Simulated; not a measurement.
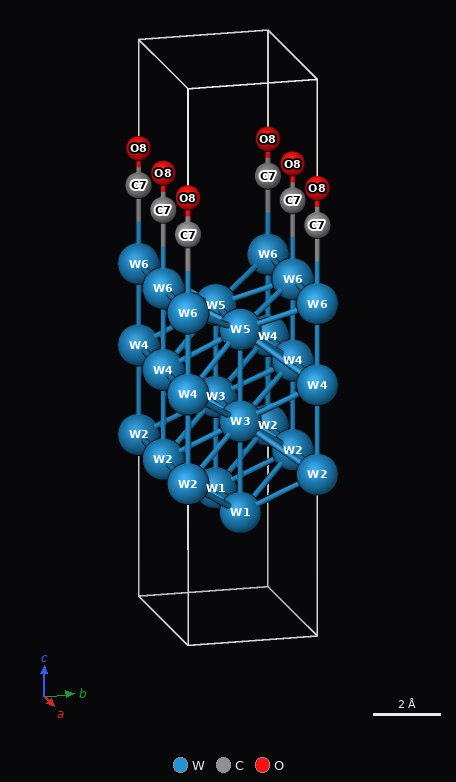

Fig. 1: The input geometry (ball-and-stick view of the 2 × 1 repeat of the cell, with the vacuum cut short, seen slightly off an axis; atoms are numbered from 1 in the order of the input). An atom can appear more than once, as a periodic image.

# Geometry relaxation, with input and output: W$_{6}$CO (part 1 of 2)

System: W$_{6}$CO (slab, 8 atoms in the cell).
Method: DFT r2SCAN, scalar-relativistic, plane waves, PAW, no spin polarisation.

The structure derives from an entry of the Crystallography Open Database. The input holds or restrains some coordinates. Forces given for the steps count only the free coordinates. It belongs to a series of runs on one base structure; here: CO put at a top W site. Figures and captions count atoms from 1; the log counts them from 0 in places.

The input
```yaml
crystal:
  lattice:
    - [2.8405558791, 0.0, 0.0]
    - [0.0, 4.0171526489, 0.0]
    - [0.0, 0.0, 27.2513896978]
  atoms:
    - { symbol: W, position: [0.5, 0.5, 0.3119106987] }
    - { symbol: W, position: [0.0, 0.0, 0.3640283322] }
    - { symbol: W, position: [0.5, 0.5, 0.4161459656] }
    - { symbol: W, position: [0.0, 0.0, 0.4662649618] }
    - { symbol: W, position: [0.5, 0.5, 0.5211067362] }
    - { symbol: W, position: [0.0, 0.0, 0.5591314139] }
    - { symbol: C, position: [0.0, 0.0, 0.6486681321] }
    - { symbol: O, position: [0.0, 0.0, 0.6908678149] }
basis:
  ecutwfc: 500
kpoints:
  mp_grid: { grid: [10, 7, 1] }
hamiltonian:
  xc: r2scan
scf:
  occupations: { method: gaussian, width: 0.1 }
output:
  forces: true
  eigenvalues: true
relax:
  adjacent_minimum: "off"
  f_tol: 0.03
  max_steps: 70
  constraints: [{ sites: [0, 1, 2] }]
efield:
  axis: 3
  dipole_correction: true
  ramp_width: 0.04
```

Hardware: 2 threads of Intel Xeon (Granite Rapids), 32 GiB of memory available, shared host.

Launch command:
```bash
dft run input.yaml --threads 2 --pin off --max-ram 5120MiB --backend cpu --events-out ev --progress --plain --runs-dir out
```

The program's output
```
Engine: dft, x86_64-unknown-linux-gnu
Pseudopotentials: kind: paw
Pseudopotential: W, paw, valence charge 14, recommended cutoff 500 eV (meta_gga), W.paw
Pseudopotential: C, paw, valence charge 4, recommended cutoff 500 eV (meta_gga), C.paw
Pseudopotential: O, paw, valence charge 6, recommended cutoff 500 eV (meta_gga), O.paw
Functional definition: r2SCAN
  parameter k0 = 0.174
  parameter k1 = 0.065
  parameter a1 = 4.9479
  exchange = r2scan_x(k0 = k0, k1 = k1, a1 = a1)
  correlation = r2scan_c
Crystal: 8 atoms, lattice volume = 310.964 Å³
Basis set: ecut = 500 eV, 7871 PW (Γ), exchange–correlation on 96×120×800 points (64 copies of the dense FFT grid, shifted against one another)
Bands: 57, of which v1, the nominal top of the filled ones, is band 47 counted from 1 (46 counted from 0)
Symmetry: 4 space group operations
Space group: Pmm2 (ITA 25), of the structure as read, at distance tolerance 6.8e-5 Å
k-points: 24 of 70
Non-local potential: W, projectors of the file, l = 0: 3, l = 1: 2, l = 2: 2, l = 3: 1
Non-local potential: C, projectors of the file, l = 0: 2, l = 1: 2, l = 2: 1
Non-local potential: O, projectors of the file, l = 0: 2, l = 1: 2, l = 2: 1
PAW form: soft (Blöchl's): semilocal exchange-correlation on the pseudo side does not see the compensation charge
PAW frozen core: W, regenerated for the run's functional (the file was generated under x = pbe(κ = 0.804, μ = 0.2195149727645171), c = pbe(β = 0.06672455060314922))
PAW frozen core: C, regenerated for the run's functional (the file was generated under x = pbe(κ = 0.804, μ = 0.2195149727645171), c = pbe(β = 0.06672455060314922))
PAW frozen core: O, regenerated for the run's functional (the file was generated under x = pbe(κ = 0.804, μ = 0.2195149727645171), c = pbe(β = 0.06672455060314922))
PAW one-centre angular grid: W, 590 points (default); XC on 160 Gauss nodes
PAW one-centre angular grid: C, 302 points (default); XC on 239 of its mesh's 2573 points in the sphere
PAW one-centre angular grid: O, 302 points (default); XC on 160 Gauss nodes
Initial density: superposition of atomic densities (neutral atoms: chi_scale 0, normalization atom), corrected by the library's trained network
Initial wavefunctions: pseudopotential atomic-orbital guess
Functional: x = r2scan, c = r2scan; τ floored in thin density (d = 2e-4 eV/Å³)
SCF iter   1: F=—  HF=-63195.161535 eV  |F-HF|=—  |Δ(HF+E_count)|=         —  Δρ=1.33e-2  dr2=1.38e1  dr2_τ=6.45e-1  ethr=1.77e-3  p=-0.058 e·Å  D=-3.39e-2 V/Å  ΔV_dip=0.92 eV  dr2_dipole=5.30e0  V_vac-E_F(+/−)=5.54/4.61 eV  ⟨swp⟩=8.9  Hψ=6764  notcnv=0
efield: sawtooth ramp at fractional position 0.9814 (placed from the atoms, in the widest stretch of the axis that holds none; the zero of the levels goes with the place), width 0.0400; the density the first Hamiltonian is built on has a dipole p = -0.058 e·Å; the dipole correction subtracts the counter field D = -3.39e-2 V/Å, which shifts the + side's vacuum level by +0.92 eV against the − side's; the planar-averaged density in the ramp window peaks in size at 5.9e-6 e/Å³
preconditioner: auto → LDOS  [metal: Δε(μ)=0.019 eV  Ē_g=5.434 eV  σ=0.100 eV  W_gap=0.11  n_scr=50 (ndim 8)  ℏωp=14.0 eV  f_vac=0.547  D(μ)=6.63/eV (n_scr^D=38)  β→1.0]
SCF iter   2: F=—  HF=-63195.107857 eV  |F-HF|=—  |Δ(HF+E_count)|=   5.37e-2  Δρ=4.60e-3  dr2=1.11e0  dr2_τ=9.02e-2  ethr=1.77e-3  p=-0.076 e·Å  D=-4.44e-2 V/Å  ΔV_dip=1.21 eV  dr2_dipole=4.33e-1  V_vac-E_F(+/−)=5.18/3.97 eV  ⟨swp⟩=2.2  Hψ=1735  notcnv=0  defer=73
SCF iter   3: F=—  HF=-63195.117341 eV  |F-HF|=—  |Δ(HF+E_count)|=   9.48e-3  Δρ=1.03e-3  dr2=9.63e-3  dr2_τ=3.69e-4  ethr=1.18e-3  p=-0.066 e·Å  D=-3.82e-2 V/Å  ΔV_dip=1.04 eV  dr2_dipole=1.20e-3  V_vac-E_F(+/−)=5.20/4.16 eV  ⟨swp⟩=2.0  Hψ=1387  notcnv=0  defer=75
SCF iter   4: F=—  HF=-63195.118576 eV  |F-HF|=—  |Δ(HF+E_count)|=   1.23e-3  Δρ=3.81e-4  dr2=4.76e-4  dr2_τ=6.03e-5  ethr=1.02e-5  p=-0.066 e·Å  D=-3.82e-2 V/Å  ΔV_dip=1.04 eV  dr2_dipole=1.44e-4  V_vac-E_F(+/−)=5.20/4.15 eV  ⟨swp⟩=2.0  Hψ=1865  notcnv=0  defer=73
SCF iter   5: F=—  HF=-63195.118886 eV  |F-HF|=—  |Δ(HF+E_count)|=   3.10e-4  Δρ=1.91e-4  dr2=5.92e-4  dr2_τ=3.16e-5  ethr=5.07e-7  p=-0.066 e·Å  D=-3.86e-2 V/Å  ΔV_dip=1.05 eV  dr2_dipole=6.20e-5  V_vac-E_F(+/−)=5.20/4.15 eV  ⟨swp⟩=2.2  Hψ=2326  notcnv=0  defer=73
SCF iter   6: F=-63195.118876 eV  HF=-63195.118890 eV  |F-HF|=1.32e-5  |Δ(HF+E_count)|=   3.40e-6  Δρ=4.59e-5  dr2=2.11e-5  dr2_τ=1.44e-6  ethr=2.39e-8  p=-0.066 e·Å  D=-3.86e-2 V/Å  ΔV_dip=1.05 eV  dr2_dipole=3.17e-8  V_vac-E_F(+/−)=5.20/4.15 eV  ⟨swp⟩=14.6  Hψ=7687  notcnv=0
SCF 1 converged in 6 iterations: F = -63195.118876 eV  dr2 = 2.11e-5
  greatest PAW one-centre occupation: 0.999 electrons in one spin orbital (limit 2), on the W atom at site 0 (counted from 0), in its partial waves of l = 0
relax step   1: F+E_penalty+E_count = -63195.11887643 eV  Δ(F+E_penalty+E_count) = +0.000e0 eV  max|allowed force component| = 2.488e0 eV/Å  Δτ_max = 0.0000 Å  (6 SCF iters, dr2 threshold 2.25e-5 eV, accepted)
Initial density: handed on by an earlier stage of this run
Initial wavefunctions: those handed on with the density
SCF iter   1: F=—  HF=-63194.777717 eV  |F-HF|=—  |Δ(HF+E_count)|=         —  Δρ=2.21e-2  dr2=4.33e0  dr2_τ=5.28e0  ethr=3.10e-3  p=-0.066 e·Å  D=-3.86e-2 V/Å  ΔV_dip=1.05 eV  dr2_dipole=6.40e-1  V_vac-E_F(+/−)=5.23/4.17 eV  ⟨swp⟩=5.4  Hψ=3966  notcnv=0  defer=25
efield: sawtooth ramp at fractional position 0.9814 (handed on by an earlier solve), width 0.0400; the density the first Hamiltonian is built on has a dipole p = -0.066 e·Å; the dipole correction subtracts the counter field D = -3.86e-2 V/Å, which shifts the + side's vacuum level by +1.05 eV against the − side's; the planar-averaged density in the ramp window peaks in size at 2.0e-6 e/Å³
preconditioner: auto → LDOS  [metal: Δε(μ)=0.011 eV  Ē_g=5.387 eV  σ=0.100 eV  W_gap=0.06  n_scr=50 (ndim 8)  ℏωp=14.0 eV  f_vac=0.550  D(μ)=7.94/eV (n_scr^D=44)  β→1.0]
SCF iter   2: F=—  HF=-63195.736914 eV  |F-HF|=—  |Δ(HF+E_count)|=   9.59e-1  Δρ=9.03e-3  dr2=5.92e-1  dr2_τ=5.07e-2  ethr=3.10e-3  p=-0.089 e·Å  D=-5.17e-2 V/Å  ΔV_dip=1.41 eV  dr2_dipole=1.73e-3  V_vac-E_F(+/−)=5.57/4.16 eV  ⟨swp⟩=2.9  Hψ=2403  notcnv=0  defer=66
SCF iter   3: F=—  HF=-63195.650951 eV  |F-HF|=—  |Δ(HF+E_count)|=   8.60e-2  Δρ=3.12e-3  dr2=1.04e-1  dr2_τ=6.63e-3  ethr=6.30e-4  p=-0.097 e·Å  D=-5.62e-2 V/Å  ΔV_dip=1.53 eV  dr2_dipole=2.45e-2  V_vac-E_F(+/−)=5.70/4.16 eV  ⟨swp⟩=3.0  Hψ=2732  notcnv=0  defer=65
SCF iter   4: F=—  HF=-63195.639816 eV  |F-HF|=—  |Δ(HF+E_count)|=   1.11e-2  Δρ=8.73e-4  dr2=1.24e-2  dr2_τ=3.12e-4  ethr=1.11e-4  p=-0.103 e·Å  D=-6.01e-2 V/Å  ΔV_dip=1.64 eV  dr2_dipole=2.41e-3  V_vac-E_F(+/−)=5.79/4.16 eV  ⟨swp⟩=2.2  Hψ=2048  notcnv=0  defer=65
SCF iter   5: F=—  HF=-63195.639700 eV  |F-HF|=—  |Δ(HF+E_count)|=   1.17e-4  Δρ=2.72e-4  dr2=4.47e-4  dr2_τ=4.74e-5  ethr=1.32e-5  p=-0.105 e·Å  D=-6.09e-2 V/Å  ΔV_dip=1.66 eV  dr2_dipole=9.86e-7  V_vac-E_F(+/−)=5.81/4.15 eV  ⟨swp⟩=2.0  Hψ=1892  notcnv=0  defer=65
SCF iter   6: F=—  HF=-63195.639729 eV  |F-HF|=—  |Δ(HF+E_count)|=   2.91e-5  Δρ=1.22e-4  dr2=1.03e-4  dr2_τ=2.73e-6  ethr=4.76e-7  p=-0.105 e·Å  D=-6.09e-2 V/Å  ΔV_dip=1.66 eV  dr2_dipole=9.29e-6  V_vac-E_F(+/−)=5.81/4.15 eV  ⟨swp⟩=2.8  Hψ=2218  notcnv=0  defer=65
SCF iter   7: F=-63195.639768 eV  HF=-63195.639769 eV  |F-HF|=3.45e-7  |Δ(HF+E_count)|=   3.99e-5  Δρ=4.24e-5  dr2=6.15e-6  dr2_τ=7.61e-7  ethr=1.06e-7  p=-0.105 e·Å  D=-6.10e-2 V/Å  ΔV_dip=1.66 eV  dr2_dipole=1.41e-10  V_vac-E_F(+/−)=5.81/4.15 eV  ⟨swp⟩=15.0  Hψ=7139  notcnv=0
SCF 2 converged in 7 iterations: F = -63195.639768 eV  dr2 = 6.15e-6
relax step   2: F+E_penalty+E_count = -63195.63976819 eV  Δ(F+E_penalty+E_count) = -5.209e-1 eV  max|allowed force component| = 5.561e-1 eV/Å  Δτ_max = 0.1947 Å  (7 SCF iters, dr2 threshold 1.00e-4 eV, accepted)
iter 1 solved again at ethr=2.97e-3 eV; its pass at ethr=3.10e-3 eV (dr2=2.79e0 eV) is discarded
SCF iter   1: F=—  HF=-63194.520717 eV  |F-HF|=—  |Δ(HF+E_count)|=         —  Δρ=1.79e-2  dr2=2.79e0  dr2_τ=8.18e0  ethr=2.97e-3  p=-0.105 e·Å  D=-6.10e-2 V/Å  ΔV_dip=1.66 eV  dr2_dipole=1.33e-2  V_vac-E_F(+/−)=5.72/4.06 eV  ⟨swp⟩=1.1  Hψ=5370  notcnv=0  defer=18
efield: sawtooth ramp at fractional position 0.9814 (handed on by an earlier solve), width 0.0400; the density the first Hamiltonian is built on has a dipole p = -0.105 e·Å; the dipole correction subtracts the counter field D = -6.10e-2 V/Å, which shifts the + side's vacuum level by +1.66 eV against the − side's; the planar-averaged density in the ramp window peaks in size at 1.7e-6 e/Å³
preconditioner: auto → LDOS  [metal: Δε(μ)=0.010 eV  Ē_g=5.262 eV  σ=0.100 eV  W_gap=0.06  n_scr=50 (ndim 8)  ℏωp=14.0 eV  f_vac=0.544  D(μ)=9.40/eV (n_scr^D=64)  β→1.0]
SCF iter   2: F=—  HF=-63195.686149 eV  |F-HF|=—  |Δ(HF+E_count)|=    1.17e0  Δρ=6.87e-3  dr2=8.45e-1  dr2_τ=2.52e-2  ethr=2.97e-3  p=-0.119 e·Å  D=-6.93e-2 V/Å  ΔV_dip=1.89 eV  dr2_dipole=2.36e-1  V_vac-E_F(+/−)=6.11/4.22 eV  ⟨swp⟩=2.0  Hψ=2004  notcnv=0  defer=18
SCF iter   3: F=—  HF=-63195.658686 eV  |F-HF|=—  |Δ(HF+E_count)|=   2.75e-2  Δρ=2.67e-3  dr2=1.25e-1  dr2_τ=4.62e-3  ethr=8.99e-4  p=-0.112 e·Å  D=-6.51e-2 V/Å  ΔV_dip=1.77 eV  dr2_dipole=3.63e-2  V_vac-E_F(+/−)=5.96/4.19 eV  ⟨swp⟩=2.2  Hψ=2313  notcnv=0  defer=56
SCF iter   4: F=—  HF=-63195.656820 eV  |F-HF|=—  |Δ(HF+E_count)|=   1.87e-3  Δρ=1.60e-3  dr2=1.45e-2  dr2_τ=1.43e-3  ethr=1.32e-4  p=-0.112 e·Å  D=-6.51e-2 V/Å  ΔV_dip=1.77 eV  dr2_dipole=7.09e-4  V_vac-E_F(+/−)=5.95/4.17 eV  ⟨swp⟩=2.1  Hψ=1972  notcnv=0  defer=56
SCF iter   5: F=—  HF=-63195.654430 eV  |F-HF|=—  |Δ(HF+E_count)|=   2.39e-3  Δρ=3.01e-4  dr2=5.80e-4  dr2_τ=2.31e-5  ethr=1.55e-5  p=-0.112 e·Å  D=-6.50e-2 V/Å  ΔV_dip=1.77 eV  dr2_dipole=9.74e-5  V_vac-E_F(+/−)=5.95/4.17 eV  ⟨swp⟩=3.0  Hψ=2474  notcnv=0  defer=56
SCF iter   6: F=—  HF=-63195.654506 eV  |F-HF|=—  |Δ(HF+E_count)|=   7.60e-5  Δρ=1.01e-4  dr2=9.60e-5  dr2_τ=4.84e-6  ethr=6.17e-7  p=-0.112 e·Å  D=-6.55e-2 V/Å  ΔV_dip=1.78 eV  dr2_dipole=1.27e-5  V_vac-E_F(+/−)=5.96/4.17 eV  ⟨swp⟩=2.5  Hψ=2063  notcnv=0  defer=56
SCF iter   7: F=-63195.654536 eV  HF=-63195.654532 eV  |F-HF|=3.85e-6  |Δ(HF+E_count)|=   2.55e-5  Δρ=3.77e-5  dr2=4.92e-6  dr2_τ=2.49e-7  ethr=2.06e-8  p=-0.113 e·Å  D=-6.56e-2 V/Å  ΔV_dip=1.79 eV  dr2_dipole=4.01e-7  V_vac-E_F(+/−)=5.96/4.17 eV  ⟨swp⟩=16.0  Hψ=7221  notcnv=0
SCF 3 converged in 7 iterations: F = -63195.654536 eV  dr2 = 4.92e-6
relax step   3: F+E_penalty+E_count = -63195.65453575 eV  Δ(F+E_penalty+E_count) = -1.477e-2 eV  max|allowed force component| = 4.337e-1 eV/Å  Δτ_max = 0.1929 Å  (7 SCF iters, dr2 threshold 1.93e-5 eV, accepted)
SCF iter   1: F=—  HF=-63195.500195 eV  |F-HF|=—  |Δ(HF+E_count)|=         —  Δρ=3.69e-3  dr2=4.15e-1  dr2_τ=6.17e-1  ethr=1.35e-3  p=-0.113 e·Å  D=-6.56e-2 V/Å  ΔV_dip=1.79 eV  dr2_dipole=6.72e-2  V_vac-E_F(+/−)=5.97/4.18 eV  ⟨swp⟩=3.7  Hψ=2516  notcnv=0  defer=58
efield: sawtooth ramp at fractional position 0.9814 (handed on by an earlier solve), width 0.0400; the density the first Hamiltonian is built on has a dipole p = -0.113 e·Å; the dipole correction subtracts the counter field D = -6.56e-2 V/Å, which shifts the + side's vacuum level by +1.79 eV against the − side's; the planar-averaged density in the ramp window peaks in size at 2.0e-6 e/Å³
preconditioner: auto → LDOS  [metal: Δε(μ)=0.015 eV  Ē_g=5.249 eV  σ=0.100 eV  W_gap=0.09  n_scr=50 (ndim 8)  ℏωp=14.0 eV  f_vac=0.545  D(μ)=7.60/eV (n_scr^D=44)  β→1.0]
SCF iter   2: F=—  HF=-63195.670667 eV  |F-HF|=—  |Δ(HF+E_count)|=   1.70e-1  Δρ=1.81e-3  dr2=6.32e-2  dr2_τ=4.57e-3  ethr=4.41e-4  p=-0.113 e·Å  D=-6.57e-2 V/Å  ΔV_dip=1.79 eV  dr2_dipole=1.29e-2  V_vac-E_F(+/−)=5.97/4.18 eV  ⟨swp⟩=2.1  Hψ=2036  notcnv=0  defer=57
SCF iter   3: F=—  HF=-63195.668574 eV  |F-HF|=—  |Δ(HF+E_count)|=   2.09e-3  Δρ=6.81e-4  dr2=8.05e-3  dr2_τ=1.56e-4  ethr=6.72e-5  p=-0.112 e·Å  D=-6.50e-2 V/Å  ΔV_dip=1.77 eV  dr2_dipole=1.53e-4  V_vac-E_F(+/−)=5.95/4.18 eV  ⟨swp⟩=2.0  Hψ=1840  notcnv=0  defer=57
SCF iter   4: F=—  HF=-63195.668018 eV  |F-HF|=—  |Δ(HF+E_count)|=   5.56e-4  Δρ=2.14e-4  dr2=4.55e-4  dr2_τ=4.84e-5  ethr=8.56e-6  p=-0.112 e·Å  D=-6.49e-2 V/Å  ΔV_dip=1.77 eV  dr2_dipole=8.47e-5  V_vac-E_F(+/−)=5.94/4.18 eV  ⟨swp⟩=2.0  Hψ=1796  notcnv=0  defer=57
SCF iter   5: F=—  HF=-63195.667968 eV  |F-HF|=—  |Δ(HF+E_count)|=   4.98e-5  Δρ=7.70e-5  dr2=5.37e-5  dr2_τ=1.74e-6  ethr=4.84e-7  p=-0.111 e·Å  D=-6.48e-2 V/Å  ΔV_dip=1.77 eV  dr2_dipole=1.52e-5  V_vac-E_F(+/−)=5.94/4.18 eV  ⟨swp⟩=3.0  Hψ=2398  notcnv=0  defer=57
SCF iter   6: F=-63195.667963 eV  HF=-63195.667972 eV  |F-HF|=9.05e-6  |Δ(HF+E_count)|=   4.24e-6  Δρ=3.14e-5  dr2=1.08e-5  dr2_τ=4.39e-7  ethr=1.25e-8  p=-0.111 e·Å  D=-6.48e-2 V/Å  ΔV_dip=1.76 eV  dr2_dipole=1.39e-6  V_vac-E_F(+/−)=5.94/4.18 eV  ⟨swp⟩=14.9  Hψ=6695  notcnv=0
SCF 4 converged in 6 iterations: F = -63195.667963 eV  dr2 = 1.08e-5
relax step   4: F+E_penalty+E_count = -63195.66796333 eV  Δ(F+E_penalty+E_count) = -1.343e-2 eV  max|allowed force component| = 1.351e-1 eV/Å  Δτ_max = 0.0653 Å  (6 SCF iters, dr2 threshold 1.18e-5 eV, accepted)
SCF iter   1: F=—  HF=-63195.654877 eV  |F-HF|=—  |Δ(HF+E_count)|=         —  Δρ=1.29e-3  dr2=1.17e-2  dr2_τ=4.75e-2  ethr=4.38e-4  p=-0.111 e·Å  D=-6.48e-2 V/Å  ΔV_dip=1.76 eV  dr2_dipole=3.48e-4  V_vac-E_F(+/−)=5.94/4.17 eV  ⟨swp⟩=2.0  Hψ=1997  notcnv=0  defer=29
efield: sawtooth ramp at fractional position 0.9814 (handed on by an earlier solve), width 0.0400; the density the first Hamiltonian is built on has a dipole p = -0.111 e·Å; the dipole correction subtracts the counter field D = -6.48e-2 V/Å, which shifts the + side's vacuum level by +1.76 eV against the − side's; the planar-averaged density in the ramp window peaks in size at 1.6e-6 e/Å³
preconditioner: auto → LDOS  [metal: Δε(μ)=0.013 eV  Ē_g=5.255 eV  σ=0.100 eV  W_gap=0.07  n_scr=50 (ndim 8)  ℏωp=14.0 eV  f_vac=0.545  D(μ)=8.61/eV (n_scr^D=50)  β→1.0]
SCF iter   2: F=—  HF=-63195.669235 eV  |F-HF|=—  |Δ(HF+E_count)|=   1.44e-2  Δρ=6.38e-4  dr2=3.59e-3  dr2_τ=2.03e-4  ethr=1.25e-5  p=-0.111 e·Å  D=-6.45e-2 V/Å  ΔV_dip=1.76 eV  dr2_dipole=5.18e-4  V_vac-E_F(+/−)=5.93/4.18 eV  ⟨swp⟩=2.0  Hψ=2436  notcnv=0  defer=27
SCF iter   3: F=—  HF=-63195.669158 eV  |F-HF|=—  |Δ(HF+E_count)|=   7.79e-5  Δρ=1.94e-4  dr2=2.42e-4  dr2_τ=1.32e-5  ethr=3.82e-6  p=-0.111 e·Å  D=-6.43e-2 V/Å  ΔV_dip=1.75 eV  dr2_dipole=8.97e-7  V_vac-E_F(+/−)=5.93/4.18 eV  ⟨swp⟩=2.0  Hψ=2058  notcnv=0  defer=27
SCF iter   4: F=—  HF=-63195.668971 eV  |F-HF|=—  |Δ(HF+E_count)|=   1.87e-4  Δρ=5.47e-5  dr2=2.24e-5  dr2_τ=1.15e-6  ethr=2.57e-7  p=-0.110 e·Å  D=-6.41e-2 V/Å  ΔV_dip=1.75 eV  dr2_dipole=4.25e-6  V_vac-E_F(+/−)=5.92/4.18 eV  ⟨swp⟩=2.5  Hψ=1946  notcnv=0  defer=27
SCF iter   5: F=—  HF=-63195.668974 eV  |F-HF|=—  |Δ(HF+E_count)|=   3.45e-6  Δρ=2.12e-5  dr2=4.49e-6  dr2_τ=1.81e-7  ethr=2.38e-8  p=-0.110 e·Å  D=-6.41e-2 V/Å  ΔV_dip=1.75 eV  dr2_dipole=1.24e-6  V_vac-E_F(+/−)=5.92/4.18 eV  ⟨swp⟩=2.5  Hψ=2294  notcnv=0  defer=27
SCF iter   6: F=-63195.668975 eV  HF=-63195.668975 eV  |F-HF|=3.10e-7  |Δ(HF+E_count)|=   9.77e-7  Δρ=8.62e-6  dr2=5.25e-7  dr2_τ=3.42e-8  ethr=1.88e-9  p=-0.110 e·Å  D=-6.40e-2 V/Å  ΔV_dip=1.75 eV  dr2_dipole=1.58e-7  V_vac-E_F(+/−)=5.92/4.18 eV  ⟨swp⟩=13.0  Hψ=6449  notcnv=0
SCF 5 converged in 6 iterations: F = -63195.668975 eV  dr2 = 5.25e-7
relax step   5: F+E_penalty+E_count = -63195.66897512 eV  Δ(F+E_penalty+E_count) = -1.012e-3 eV  max|allowed force component| = 6.815e-2 eV/Å  Δτ_max = 0.0154 Å  (6 SCF iters, dr2 threshold 1.77e-6 eV, accepted)
```

The r2SCAN relaxation behind this (8 atoms in its input) took 2.2 min (wall time) on 2 threads of Intel Xeon 6975P-C (Granite Rapids). The machine was shared with other jobs. The program was a development build.
